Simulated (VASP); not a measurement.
## CaHCl: cell size against the level of theory

Aim: relax CaHCl at several levels and hold each cell against experiment. The levels: PBEsol, LDA, PBE, r2SCAN and PBEsol + D3(BJ). LASPH is on for some levels and off for others; the table marks which. The start is a cell from a database of measured crystal structures.

Calculated with VASP 6.6.1; PBEsol; plane waves and PAW (Ca_sv, H, Cl), in the first sound run; inputs show where later runs differ.

### 1. The starting structure

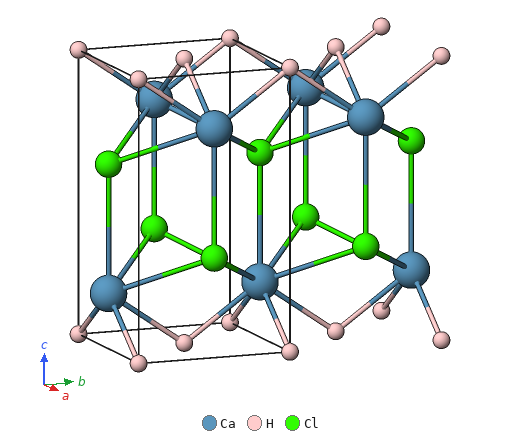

The cell as given, slightly off an axis (calcium blue, hydrogen pink, chlorine green). 1×2×1 cells are drawn. Some periodic images of atoms are drawn too.

Structure file:

```xyz
6
Lattice="3.8440 0.0000 0.0000 0.0000 3.8440 0.0000 0.0000 0.0000 6.8370" Properties=species:S:1:pos:R:3 pbc="T T T"
Ca    1.9220    0.0000    1.3325
Ca    0.0000    1.9220    5.5045
H     0.0000    0.0000    0.0000
H     1.9220    1.9220    0.0000
Cl    1.9220    0.0000    4.4406
Cl    0.0000    1.9220    2.3964
```

### 2. Relaxation with PBEsol

Properties are meant for the cell that this level of theory prefers, so cell and atoms are relaxed first (ISIF = 3) until forces and stress are small; EDIFFG sets the threshold. PBEsol restores the gradient expansion of exchange and is tuned for the cells of solids.

Contents of INCAR:

```
SYSTEM = CaHCl
PREC = Accurate
ENCUT = 520
EDIFF = 1E-06
NELM = 100
ISMEAR = -1
SIGMA = 0.05
LREAL = .FALSE.
ALGO = Normal
GGA = PS
NBANDS = 24
LORBIT = 11
LWAVE = .FALSE.
LCHARG = .FALSE.
KPAR = 2
IBRION = 2
NSW = 60
ISIF = 3
EDIFFG = -0.01
```

Contents of POSCAR:

```
CaHCl
1.0
    3.8440000000      0.0000000000      0.0000000000
    0.0000000000      3.8440000000      0.0000000000
    0.0000000000      0.0000000000      6.8370000000
Ca H Cl
2 2 2
Direct
    0.5000000000      0.0000000000      0.1949000000
    0.0000000000      0.5000000000      0.8051000000
    0.0000000000      0.0000000000      0.0000000000
    0.5000000000      0.5000000000      0.0000000000
    0.5000000000      0.0000000000      0.6495000000
    0.0000000000      0.5000000000      0.3505000000
```

Contents of KPOINTS:

```
Automatic mesh
0
Gamma
5 5 3
0 0 0
```

Potentials, in the order of the species: Ca_sv, H and Cl (PBE family, release 64).

Run with:

```console
$ mpirun -np 2 vasp_std
```

Log:

```text
[banner, memory and clock lines left out]
running    2 mpi-ranks, on    1 nodes
 distrk:  each k-point on    1 cores,    2 groups
 distr:  one band on    1 cores,    1 groups

 POSCAR found type information on POSCAR CaH Cl
 POSCAR found :  3 types and       6 ions
|                                                                             |
|               ----> ADVICE to this user running VASP <----                  |
|                                                                             |
|     You enforced a specific xc type in the INCAR file but a different       |
|     [... a line on the potential file left out ...]
|     I HOPE YOU KNOW WHAT YOU ARE DOING!                                     |
|                                                                             |

 LDA part: xc-table for (Slater+PW92), standard interpolation
 POSCAR, INCAR and KPOINTS ok, starting setup
 FFT: planning ... GRIDC
 FFT: planning ... GRID_SOFT
 FFT: planning ... GRID
 WAVECAR not read
 entering main loop
       N       E                     dE             d eps       ncg     rms          rms(c)
DAV:   1     0.313263716840E+03    0.31326E+03   -0.17616E+04   576   0.140E+03
DAV:   2     0.142861168164E+00   -0.31312E+03   -0.30392E+03   680   0.377E+02
DAV:   3    -0.239823111118E+02   -0.24125E+02   -0.24056E+02   912   0.908E+01
DAV:   4    -0.250385465592E+02   -0.10562E+01   -0.10549E+01   952   0.174E+01
DAV:   5    -0.250742965853E+02   -0.35750E-01   -0.35749E-01   840   0.201E+00    0.755E+00
DAV:   6    -0.243149190814E+02    0.75938E+00   -0.94383E-01   704   0.563E+00    0.431E+00
DAV:   7    -0.240832905498E+02    0.23163E+00   -0.14505E+00   704   0.615E+00    0.102E+00
DAV:   8    -0.240940065912E+02   -0.10716E-01   -0.15786E-01   768   0.236E+00    0.473E-01
DAV:   9    -0.240937001739E+02    0.30642E-03   -0.13150E-02   736   0.676E-01    0.233E-01
DAV:  10    -0.240940223635E+02   -0.32219E-03   -0.35863E-03   800   0.355E-01    0.713E-02
DAV:  11    -0.240939626643E+02    0.59699E-04   -0.62657E-04   824   0.145E-01    0.513E-02
DAV:  12    -0.240939861453E+02   -0.23481E-04   -0.17409E-04   768   0.571E-02    0.345E-02
DAV:  13    -0.240939842875E+02    0.18579E-05   -0.98150E-05   608   0.439E-02    0.115E-02
DAV:  14    -0.240939817982E+02    0.24893E-05   -0.12454E-05   664   0.175E-02    0.233E-03
DAV:  15    -0.240939817348E+02    0.63406E-07   -0.11742E-06   504   0.564E-03
   1 F= -.24093982E+02 E0= -.24093982E+02  d E =-.240940E+02
 curvature:   0.00 expect dE= 0.000E+00 dE for cont linesearch  0.000E+00
 trial: gam= 0.00000 g(F)=  0.866E-03 g(S)=  0.487E-01 ort = 0.000E+00 (trialstep = 0.100E+01)
 search vector abs. value=  0.496E-01
 bond charge predicted
       N       E                     dE             d eps       ncg     rms          rms(c)
DAV:   1    -0.243730681126E+02   -0.27909E+00   -0.69490E+00   616   0.206E+01    0.305E+00
DAV:   2    -0.241757422074E+02    0.19733E+00   -0.55969E-01   728   0.525E+00    0.138E+00
DAV:   3    -0.241237779056E+02    0.51964E-01   -0.19032E-01   864   0.296E+00    0.525E-01
DAV:   4    -0.241250622382E+02   -0.12843E-02   -0.18128E-02   984   0.608E-01    0.205E-01
DAV:   5    -0.241260863489E+02   -0.10241E-02   -0.46815E-03  1064   0.286E-01    0.119E-01
DAV:   6    -0.241264263483E+02   -0.34000E-03   -0.60670E-04   808   0.158E-01    0.241E-02
DAV:   7    -0.241264561156E+02   -0.29767E-04   -0.11697E-04  1064   0.524E-02    0.997E-03
DAV:   8    -0.241264553007E+02    0.81490E-06   -0.32709E-06   664   0.129E-02
   2 F= -.24126455E+02 E0= -.24126455E+02  d E =-.324736E-01
[...]
3 F= -.24129332E+02 E0= -.24129332E+02  d E =-.353499E-01
[...]
4 F= -.24129334E+02 E0= -.24129334E+02  d E =-.353520E-01
[...]
5 F= -.24129439E+02 E0= -.24129439E+02  d E =-.105497E-03
[...]
6 F= -.24129590E+02 E0= -.24129590E+02  d E =-.256524E-03
[...]
7 F= -.24129592E+02 E0= -.24129592E+02  d E =-.258032E-03
 curvature:  -2.32 expect dE=-0.571E-04 dE for cont linesearch -0.160E-06
 trial: gam= 0.14372 g(F)=  0.128E-04 g(S)=  0.117E-04 ort = 0.276E-05 (trialstep = 0.180E+01)
 search vector abs. value=  0.277E-04
 bond charge predicted
       N       E                     dE             d eps       ncg     rms          rms(c)
DAV:   1    -0.241297834522E+02   -0.19140E-03   -0.11567E-02   576   0.861E-01    0.865E-02
DAV:   2    -0.241296561852E+02    0.12727E-03   -0.67664E-04   752   0.200E-01    0.395E-02
DAV:   3    -0.241296168697E+02    0.39315E-04   -0.14399E-04   872   0.823E-02    0.138E-02
DAV:   4    -0.241296161406E+02    0.72915E-06   -0.15708E-05   936   0.171E-02    0.664E-03
DAV:   5    -0.241296154920E+02    0.64854E-06   -0.19044E-06   656   0.615E-03
   8 F= -.24129615E+02 E0= -.24129615E+02  d E =-.237096E-04
 trial-energy change:   -0.000024  1 .order   -0.000027   -0.000045   -0.000009
 step:   2.2561(harm=  2.2561)  dis= 0.00134  next Energy=   -24.129620 (dE=-0.282E-04)
 reached required accuracy - stopping structural energy minimisation
```

Run time: 83 s. Hardware: 2 MPI ranks of Intel Xeon Platinum 8175M at 2.50GHz (Skylake/Cascade Lake), shared host; peak memory 0.44 GiB; 2.7 min of CPU time.

The logs omit lines about the potential files and the build; timing stands in the text.

Parts of OUTCAR (step 2):

```text
ion  position               nearest neighbor table
   1  0.500  0.000  0.195-   6 2.92   6 2.92   6 2.92   6 2.92
   2  0.000  0.500  0.805-   5 2.92   5 2.92   5 2.92   5 2.92
   3  0.000  0.000  0.000-
   4  0.500  0.500  0.000-
   5  0.500  0.000  0.650-   2 2.92   2 2.92   2 2.92   2 2.92
   6  0.000  0.500  0.350-   1 2.92   1 2.92   1 2.92   1 2.92

  LATTYP: Found a simple tetragonal cell.
 ALAT       =     3.8440000000
 C/A-ratio  =     1.7786160250

 Subroutine GETGRP returns: Found 16 space group operations
 (whereof  8 operations were pure point group operations)

The static configuration has the point symmetry D_2d.
 The point group associated with its full space group is D_4h.

 Found     12 irreducible k-points:

   k-points           NKPTS =     12   k-points in BZ     NKDIM =     12   number of bands    NBANDS=     24

   dimension x,y,z NGX =    30 NGY =   30 NGZ =   54
   dimension x,y,z NGXF=    60 NGYF=   60 NGZF=  108

   ENCUT  =  520.0 eV  38.22 Ry    6.18 a.u.   7.15  7.15 12.71*2*pi/ulx,y,z

   NELECT =      36.0000    total number of electrons

 k-points in reciprocal lattice and weights: Automatic mesh
   0.00000000  0.00000000  0.00000000       0.013
   0.20000000  0.00000000  0.00000000       0.053
   0.40000000  0.00000000  0.00000000       0.053
   0.20000000  0.20000000  0.00000000       0.053
   0.40000000  0.20000000  0.00000000       0.107
   0.40000000  0.40000000  0.00000000       0.053
   0.00000000  0.00000000  0.33333333       0.027
   0.20000000  0.00000000  0.33333333       0.107
   0.40000000  0.00000000  0.33333333       0.107
   0.20000000  0.20000000  0.33333333       0.107
   0.40000000  0.20000000  0.33333333       0.213
   0.40000000  0.40000000  0.33333333       0.107

 average (electrostatic) potential at core
       1 -45.2732       2 -45.2732       3 -30.5159       4 -30.5159       5 -92.5582
       6 -92.5582

 E-fermi :   3.2805

 k-point     1 :       0.0000    0.0000    0.0000
  band No.  band energies     occupation
    ...
     14      -0.0748      2.00000
     15       0.5495      2.00000
     16       0.5495      2.00000
     17       0.5747      2.00000
     18       2.0484      2.00000
     19       6.1452      0.00000
     20       6.9000      0.00000
     21       7.4618      0.00000
     22       7.4618      0.00000
     23       8.1983      0.00000
    ...

 k-point     2 :       0.2000    0.0000    0.0000
  band No.  band energies     occupation
    ...
     14      -0.3613      2.00000
     15       0.2618      2.00000
     16       0.3956      2.00000
     17       1.2782      2.00000
     18       1.9981      2.00000
     19       6.5831      0.00000
     20       6.6503      0.00000
     21       7.0834      0.00000
     22       7.1676      0.00000
     23       8.2431      0.00000
    ...

 k-point     3 :       0.4000    0.0000    0.0000
  band No.  band energies     occupation
    ...
     14      -0.2013      2.00000
     15      -0.1188      2.00000
     16       0.0744      2.00000
     17       1.6592      2.00000
     18       1.8284      2.00000
     19       6.7309      0.00000
     20       7.0531      0.00000
     21       7.2291      0.00000
     22       7.5259      0.00000
     23       7.9591      0.00000
    ...

  Total       -0.0174905     -0.0174905      0.0132435      0.0000000      0.0000000      0.0000000
  in kB       -0.2906775     -0.2906775      0.2200951      0.0000000      0.0000000      0.0000000
  external PRESSURE =      -0.1204200 kB  Pullay stress =       0.0000000 kB

  energy-cutoff  :      520.00
  volume of cell :       96.41
      direct lattice vectors                 reciprocal lattice vectors
     3.781765723  0.000000000 -0.000000000     0.264426745  0.000000000 -0.000000000
     0.000000000  3.781765723  0.000000000     0.000000000  0.264426745  0.000000000
     0.000000000  0.000000000  6.740821986     0.000000000  0.000000000  0.148349860

 POSITION                                       TOTAL-FORCE (eV/Angst)
 -----------------------------------------------------------------------------------
      1.89088      3.78177      1.30824        -0.000000      0.000000     -0.005440
      3.78177      1.89088      5.43258         0.000000     -0.000000      0.005440
      3.78177      3.78177      6.74082         0.000000     -0.000000      0.000000
      1.89088      1.89088      6.74082        -0.000000      0.000000      0.000000
      1.89088      3.78177      4.39138         0.000000     -0.000000      0.000223
      0.00000      1.89088      2.34944        -0.000000     -0.000000     -0.000223
 -----------------------------------------------------------------------------------
    total drift:                                0.000000     -0.000000      0.000000

  FREE ENERGIE OF THE ION-ELECTRON SYSTEM (eV)
  ---------------------------------------------------
  free  energy   TOTEN  =       -24.1296154920 eV

  energy  without entropy=      -24.1296154920  energy(sigma->0) =      -24.12961549

 reached required accuracy - stopping structural energy minimisation

 total charge
# of ion       s       p       d       tot
------------------------------------------
    1        2.028   5.851   0.249   8.128
    2        2.028   5.851   0.249   8.128
    3        0.539   0.002   0.000   0.541
    4        0.539   0.002   0.000   0.541
    5        1.584   3.547   0.000   5.131
    6        1.584   3.547   0.000   5.131
--------------------------------------------------
tot          8.302  18.800   0.498  27.600

[... 3 further parts left out ...]
```

CONTCAR:

```
CaHCl
   1.00000000000000
     3.7817657232946993    0.0000000000000000   -0.0000000000000000
     0.0000000000000000    3.7817657232946993    0.0000000000000000
     0.0000000000000000    0.0000000000000000    6.7408219861471341
  Ca              H               Cl
     2     2     2
Direct
     0.5000000000000000    1.0000000000000000    0.1940770687166337
     1.0000000000000000    0.5000000000000000    0.8059229312833662
     1.0000000000000000    1.0000000000000000    1.0000000000000000
     0.5000000000000000    0.5000000000000000    1.0000000000000000
     0.5000000000000000    1.0000000000000000    0.6514609236198897
     0.0000000000000000    0.5000000000000000    0.3485390763801103
```

The gap is read on the k-mesh alone, so it is an upper bound where the band edges lie off the mesh. The PAW data sets were made with PBE, which is usual practice but a small mismatch for other functionals. The run keeps the 16 symmetry operations of its start, so it cannot find a distortion of lower symmetry.

The steps of the relaxation:

| step | energy less that of the first step (eV) | largest force (eV/Å) | pressure (GPa) | volume (Å³) |
| --- | --- | --- | --- | --- |
| 1 | 0.0000 | 0.0832 | -2.25 | 101.03 |
| 2 | -0.0325 | 0.0477 | -0.67 | 97.61 |
| 3 | -0.0354 | 0.0331 | -0.02 | 96.36 |
| 4 | -0.0354 | 0.0321 | 0.03 | 96.27 |
| 5 | -0.0355 | 0.0242 | 0.04 | 96.28 |
| 6 | -0.0356 | 0.0111 | 0.02 | 96.31 |
| 7 | -0.0356 | 0.0114 | 0.03 | 96.32 |
| 8 | -0.0356 | 0.0054 | -0.01 | 96.41 |

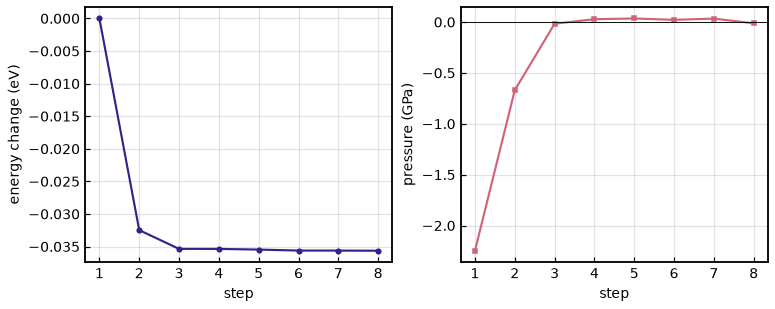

Energy and pressure along the relaxation.

| conventional cell, symmetrised | before | after | change |
| --- | --- | --- | --- |
| a (Å) | 3.844 | 3.782 | -1.6 % |
| b (Å) | 3.844 | 3.782 | -1.6 % |
| c (Å) | 6.837 | 6.741 | -1.4 % |
| volume (Å³/atom) | 16.84 | 16.07 | -4.6 % |

The atoms that moved most (Å, as changes of fractional coordinates times the final cell):

| atom | dx | dy | dz | length |
| --- | --- | --- | --- | --- |
| Cl5 | 0.000 | 0.000 | 0.013 | 0.013 |
| Cl6 | 0.000 | 0.000 | -0.013 | 0.013 |
| Ca1 | 0.000 | 0.000 | -0.006 | 0.006 |
| Ca2 | 0.000 | 0.000 | 0.006 | 0.006 |

Final coordinates:

```
Ca H Cl
1.0
     3.78177    0.00000    0.00000
     0.00000    3.78177    0.00000
     0.00000    0.00000    6.74082
Ca H Cl
2 2 2
Direct
  0.50000 0.00000 0.19408
  0.00000 0.50000 0.80592
  0.00000 0.00000 0.00000
  0.50000 0.50000 0.00000
  0.50000 0.00000 0.65146
  0.00000 0.50000 0.34854
```

A gap read on the k-mesh alone can miss the band edges.

Numbers from this step:

| Property | Result |
| --- | --- |
| electrons | 36 |
| bands | 24 |
| irreducible k points | 12 |
| symmetry operations | 16 |
| free energy (TOTEN) | -24.13 eV |
| Fermi energy | 3.280 eV |
| pressure | -0.01204 GPa |
| metallic | no |
| valence top at k | 0, 0, 0.3333 |
| conduction bottom at k | 0, 0, 0.3333 |
| least direct gap at k | 0, 0, 0.3333 |
| SCF cycles over all ionic steps | 56 |
| gap on the k-mesh | 3.726 eV |
| least direct gap on the k-mesh | 3.726 eV |

It ends with a largest force of 0.005 eV/Å and a pressure of -0.01 GPa. The volume lies -4.6 % from that of the database's start, which holds the thermal and zero-point expansion of its experiment. The conventional cell has a = 3.782 and c = 6.741 Å.

(Part 1 of 3 ends here.)

[Lines on the potential files, build, host, timing and source positions are cut from VASP's logs without a mark.]

[Logs are printed without paths, hosts, clocks, repeated set-up lines and the standing remarks that a program may print on its own settings, such as how far it seeks lower states.]

[Hosts, paths, dates, database ids (printed as entryN), source tags and the programs' standing remarks are cut or masked in the printed files.]

[A measured line is paired with the nearest computed mode of its activity, which favours agreement.]

[In band tables of VASP the shares of atoms and orbitals are scaled to a sum of 1 inside the atoms' spheres.]
